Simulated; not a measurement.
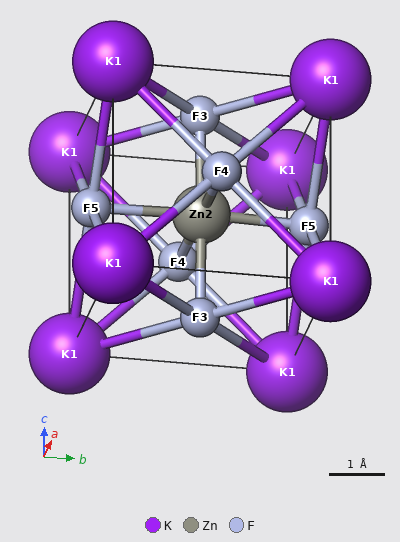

Figure 1. The structure (ball-and-stick view of the cell of the calculation, seen at an oblique angle; atoms are numbered from 1 in the order of the input).

## Single-point calculation, with input and output: KZnF3

KZnF3 (P1, 5 atoms in the cell), computed with DFT PBE, scalar-relativistic, plane waves, PAW, no spin polarisation.

The structure derives from an entry of the Crystallography Open Database. Figures and captions count atoms from 1; the log counts them from 0 in places.

Input:
```yaml
crystal:
  lattice:
    - [4.05, 0.0, 0.0]
    - [0.0, 4.05, 0.0]
    - [0.0, 0.0, 4.05]
  atoms:
    - { symbol: K, position: [0.0, 0.0, 0.0] }
    - { symbol: Zn, position: [0.5037092125, 0.5055958756, 0.5103606809] }
    - { symbol: F, position: [0.5, 0.5, 0.0] }
    - { symbol: F, position: [0.0, 0.5, 0.5] }
    - { symbol: F, position: [0.5, 0.0, 0.5] }
basis:
  ecutwfc: 420
  fft_grid_basis: typed
kpoints:
  mp_grid: { grid: [6, 6, 6] }
hamiltonian:
  xc: pbe
  pseudopotentials: { kind: paw }
scf:
  occupations: { method: gaussian, width: 0.05 }
output:
  forces: true
  stress: true
  eigenvalues: true
  bader: true
  write_density: true
  volumetric_format: npy
```

Command:
```bash
dft run input.yaml --threads 2 --pin off --max-ram 4096MiB --backend cpu --events-out ev --progress --plain --runs-dir out
```

Log:
```
Engine: dft, x86_64-unknown-linux-gnu
Pseudopotentials: kind: paw
Pseudopotential: K, paw, valence charge 9, recommended cutoff 420 eV (normal), K.paw
Pseudopotential: Zn, paw, valence charge 12, recommended cutoff 420 eV (normal), Zn.paw
Pseudopotential: F, paw, valence charge 7, recommended cutoff 420 eV (normal), F.paw
Functional definition: PBE
  parameter kappa = 0.804
  parameter beta = 0.06672455060314922
  exchange = pbe_x(kappa = kappa, mu = beta*pi^2/3)
  correlation = pbe_c(beta = beta)
Crystal: 5 atoms, lattice volume = 66.430 Å³
Basis set: ecut = 420 eV, 1309 PW (Γ), exchange–correlation on 60×60×60 points (8 copies of the dense FFT grid, shifted against one another)
Bands: 26, of which v1, the nominal top of the filled ones, is band 21 counted from 1 (20 counted from 0)
Symmetry: 1 space group operations
Space group: P1 (ITA 1), of the structure as read, at distance tolerance 4.1e-5 Å
k-points: 112 of 216 (time reversal used)
Non-local potential: K, projectors of the file, l = 0: 3, l = 1: 2, l = 2: 2
Non-local potential: Zn, projectors of the file, l = 0: 2, l = 1: 2, l = 2: 3, l = 3: 1
Non-local potential: F, projectors of the file, l = 0: 2, l = 1: 2, l = 2: 1
PAW form: soft (Blöchl's): semilocal exchange-correlation on the pseudo side does not see the compensation charge
PAW one-centre angular grid: K, 110 points (default); XC on 64 Gauss nodes
PAW one-centre angular grid: Zn, 590 points (default); XC on 64 Gauss nodes
PAW one-centre angular grid: F, 110 points (default); XC on 64 Gauss nodes
Initial density: superposition of atomic densities (neutral atoms: chi_scale 0, normalization atom), corrected by the library's trained network
Initial wavefunctions: pseudopotential atomic-orbital guess
Functional: x = pbe(κ = 0.804, μ = 0.2195149727645171), c = pbe(β = 0.06672455060314922)
SCF iter   1: F=—  HF=-7286.247015 eV  |F-HF|=—  |Δ(HF+E_count)|=         —  Δρ=5.35e-4  dr2=1.02e-4  ethr=1.77e-3  ⟨swp⟩=6.2  Hψ=14098  notcnv=0
preconditioner: auto → Resta (q_TF=auto, 2.528 Å⁻¹)  ε∞=3.9  [insulator: Δε(μ)=3.857 eV  Ē_g=17.251 eV  σ=0.050 eV  W_gap=1.00  n_scr=18 (ndim 8)  ℏωp=29.5 eV  f_vac=0.048  D(μ)=0.00/eV (n_scr^D=0)  ε∞_Penn≈3.9]
SCF iter   2: F=—  HF=-7286.247442 eV  |F-HF|=—  |Δ(HF+E_count)|=   4.27e-4  Δρ=2.99e-4  dr2=4.45e-5  ethr=2.43e-7  ⟨swp⟩=2.3  Hψ=6399  notcnv=0
SCF iter   3: F=—  HF=-7286.247695 eV  |F-HF|=—  |Δ(HF+E_count)|=   2.52e-4  Δρ=2.75e-4  dr2=3.01e-5  ethr=1.06e-7  ⟨swp⟩=2.0  Hψ=5040  notcnv=0
automatic band count: iteration 3 solves 25 bands in place of 26: the levels show a gap, and the empty bands left out lie too high to hold charge; the band table lists the bands solved (type scf.n_extra_bands for more)
SCF iter   4: F=—  HF=-7286.247687 eV  |F-HF|=—  |Δ(HF+E_count)|=   7.82e-6  Δρ=6.97e-5  dr2=2.69e-6  ethr=7.16e-8  ⟨swp⟩=2.0  Hψ=4207  notcnv=0
SCF iter   5: F=—  HF=-7286.247687 eV  |F-HF|=—  |Δ(HF+E_count)|=   7.84e-7  Δρ=1.67e-5  dr2=2.02e-7  ethr=6.41e-9  ⟨swp⟩=2.0  Hψ=4662  notcnv=0
SCF iter   6: F=—  HF=-7286.247688 eV  |F-HF|=—  |Δ(HF+E_count)|=   3.25e-8  Δρ=1.49e-5  dr2=7.23e-8  ethr=2.38e-10  ⟨swp⟩=5.1  Hψ=11373  notcnv=0
SCF iter   7: F=-7286.247687 eV  HF=-7286.247688 eV  |F-HF|=8.89e-9  |Δ(HF+E_count)|=   6.70e-9  Δρ=4.98e-6  dr2=9.79e-9  ethr=1.72e-10  ⟨swp⟩=3.8  Hψ=8375  notcnv=0
SCF 1 converged in 7 iterations: F = -7286.247687 eV  dr2 = 9.79e-9
  greatest PAW one-centre occupation: 0.994 electrons in one spin orbital (limit 2), on the Zn atom at site 1 (counted from 0), in its partial waves of l = 2
SCF converged after 7 iterations
Free energy (F): -7286.247687 eV
Harris-Foulkes:  -7286.247688 eV  (|F-HF|=8.89e-9)
Internal energy: -7286.247687 eV  (E = F + TS)
E sigma→0 (E₀):  -7286.247687 eV
Fermi energy:    6.152521 eV
--- Per-component energies (eV) ---
  E_band       = -149.203973
  E_kinetic    = 1007.034407
  E_local      = -4055.767816  (includes V_loc(G=0)·N_el)
  E_nonlocal   = 857.946900
  E_hartree    = 1602.451471
  E_xc         = -511.264673
  E_vxc        = -523.253687  (∫ρ·V_xc dr)
  E_paw        = -3220.918110  (= ΣΔE_a)
  E_vpaw       = -640.072133  (= ΣTr[D̂ρ^β])
  E_aug_tail   = 0.005828  (compensation charges beyond the density's cutoff)
  E_ewald      = -2965.735695
  E_smearing   = -0.000000  (= −TS)
  E_closure    = -0.000000  (closes the sum)
  Σ components = -7286.247687   (vs F -7286.247687, Δ=0.00e0)
--- Forces (eV/Å), atoms counted from 1 ---
  atom   1  K      0.01563958     0.02358632     0.04360436
  atom   2  Zn    -0.11809013    -0.17877674    -0.33600686
  atom   3  F     -0.00151106    -0.00228357     0.29863330
  atom   4  F      0.10510694    -0.00159932    -0.00299210
  atom   5  F     -0.00114211     0.15907849    -0.00322845
  max |Σ_I F_I| component: 1.03e-5 eV/Å
--- Stress (GPa, compression-positive) ---
        4.572360      -0.010769      -0.020154
       -0.010769       4.611217      -0.030479
       -0.020154      -0.030479       4.780154
  P = ⅓ Tr σ = 4.6546 GPa (46.546 kbar)
--- Band table (eV; the first three rows and the last of 112) ---
  k-point 0: bands = ["-22.8288", "-17.3522", "-16.7295", "-16.7223", "-6.3155", "-6.3153", "-6.3148", "0.0978", "0.1061", "0.1080", "0.7848", "0.7858", "0.7908", "1.1201", "1.1225", "2.1869", "2.1923", "2.1979", "2.4028", "2.4050", "2.4136", "8.0856", "12.9580", "12.9589", "13.6804"]
  k-point 1: bands = ["-22.8233", "-17.3195", "-16.7601", "-16.7207", "-6.3144", "-6.3042", "-6.3041", "-0.4075", "0.1178", "0.1196", "0.6973", "0.6987", "0.7915", "1.1228", "1.3987", "2.1389", "2.2215", "2.2236", "2.3774", "2.4194", "2.4459", "8.6209", "13.1544", "13.1794", "13.9553"]
  k-point 2: bands = ["-22.8123", "-17.2415", "-16.8340", "-16.7173", "-6.3131", "-6.2817", "-6.2815", "-1.0375", "0.1635", "0.1653", "0.5130", "0.5144", "0.7931", "1.1225", "1.4434", "2.0332", "2.2358", "2.2372", "2.4713", "2.4905", "2.5617", "9.8894", "13.0544", "13.6472", "15.0411"]
  k-point 111: bands = ["-22.7799", "-16.8824", "-16.8732", "-16.8710", "-6.4754", "-6.4752", "-6.4746", "-2.0028", "-1.0531", "-1.0462", "-0.0915", "-0.0909", "-0.0869", "2.3333", "2.3370", "2.3387", "2.7590", "2.7599", "2.7637", "4.2175", "4.2187", "12.6998", "12.7024", "12.7059", "14.4965"]
--- Bader charges: 5 sites ---
  site symbol  charge [e]  shift [e]
     0      K      0.8829     0.0000
     1     Zn      1.4631     0.0095
     2      F     -0.7819     0.0032
     3      F     -0.7821     0.0031
     4      F     -0.7821     0.0031
  estimated error of the sums over rays = 1.6e-4 e
```

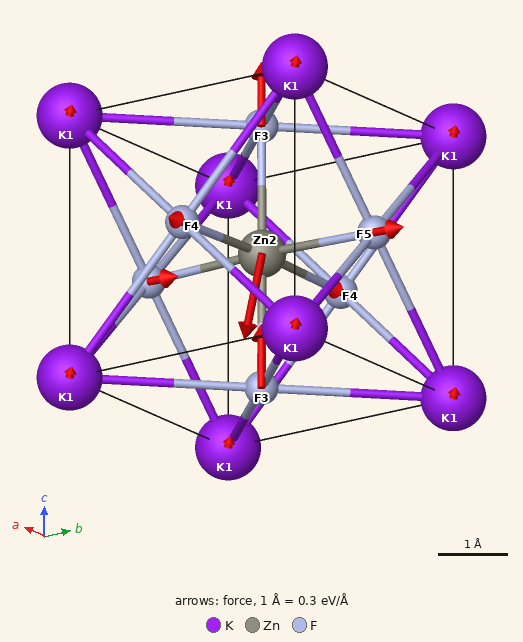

Figure 2. Forces on the atoms as red arrows (ball-and-stick view of the cell of the calculation, seen at an oblique angle; atoms are numbered from 1 in the order of the input). The largest act on Zn2 (0.40 eV/Å); F3 (0.30 eV/Å); F5 (0.16 eV/Å). The geometry is not a stationary point of this energy.

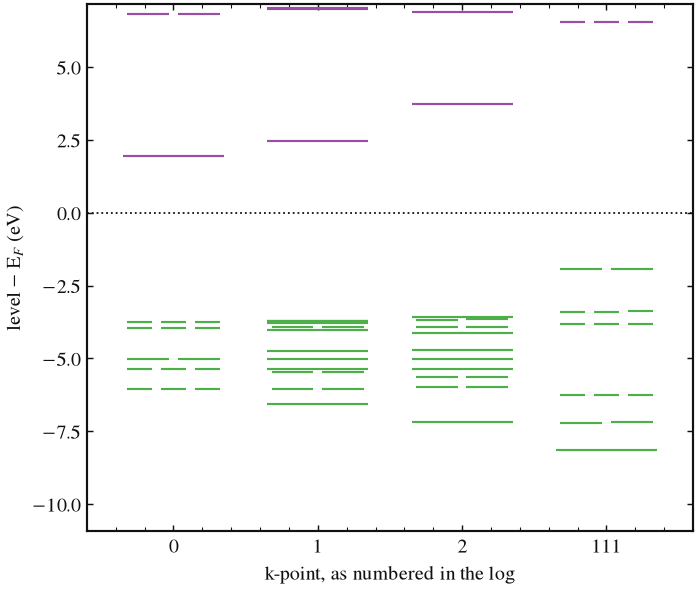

Figure 3. Kohn–Sham levels near the Fermi level (dotted) at the few k-points that the log prints; levels within 0.02 eV of each other stand side by side. Among these points the highest filled and lowest empty levels are 3.87 eV apart, which is the gap on the mesh.

Summary:

- outcome: converged
- space group (tolerance 0.01 Å): P1 (1)
- electrons treated: 42
- free energy: −7286.2477 eV
- Fermi energy: 6.153 eV
- gap on the k-point mesh: 3.87 eV
- pressure: 4.65 GPa
- largest force (length of the vector): 0.399 eV/Å
- hardware: 2 threads of Intel Xeon @ 2.70GHz, 189 GiB of memory available, shared host
- wall time: 26 s (CPU time 52 s)
- peak memory: 0.49 GiB
